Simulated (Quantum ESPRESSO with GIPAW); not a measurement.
# Why F(2) and F(3) differ in the NMR of CsAlF₄

CsAlF₄, hexagonal, space group P6̄2m (No. 189). GIPAW with PBEsol, as programmed for Quantum ESPRESSO, gave the shielding tensors, after the atoms had been relaxed in the given cell. The method adds up four parts: the currents of the core electrons, of the valence electrons as smooth waves, and two corrections for what these waves miss close to the nucleus, one diamagnetic and one paramagnetic.

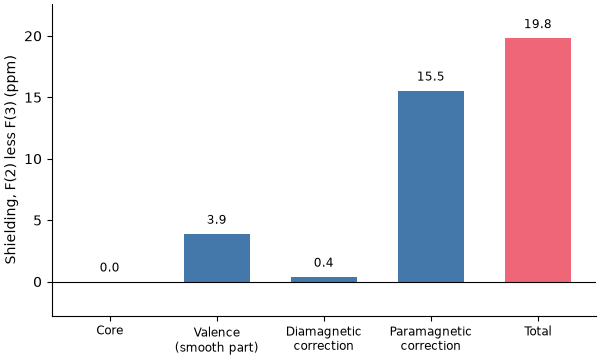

```
site                             neighbours   core  valence  diamagnetic corr. paramagnetic corr. shielding (ppm)
F(3)   one Al and four Cs at 1.77 to 3.16 Å  305.8     88.4               43.2              −152.2            285.2
F(1)    two Al and two Cs at 1.85 to 3.21 Å  305.8     90.5               43.6              −144.1            295.9
F(2)  two Al and three Cs at 1.86 to 3.55 Å  305.8     92.3               43.6              −136.6            305.1
```

F(2) is shielded by 19.8 ppm more than F(3). Most of this, 15.5 ppm, comes from the paramagnetic correction. The core part is that of the free atom and so the same on both. The paramagnetic part depends on how easily the field mixes filled with empty states around the atom, which is where neighbours and bonds tell.

Unless a measurement is named, the values are calculated.

Wall times in the study that this comes from, which may hold more runs than are used here (PBEsol, CsAlF4, 18 atoms, k-mesh 2×2×4, cutoff 55 Ry), all on 4 MPI ranks of Arm Neoverse V2, shared host:

| program | run | wall time |
| --- | --- | --- |
| Quantum ESPRESSO's pw.x | SCF | 71 s |
| Quantum ESPRESSO's gipaw.x | NMR shieldings | 12 min |

Each time is that of one step. Some steps read the files of earlier runs, which need not all be listed here.

[This study's Quantum ESPRESSO runs used a patched development version (8.0dev).]
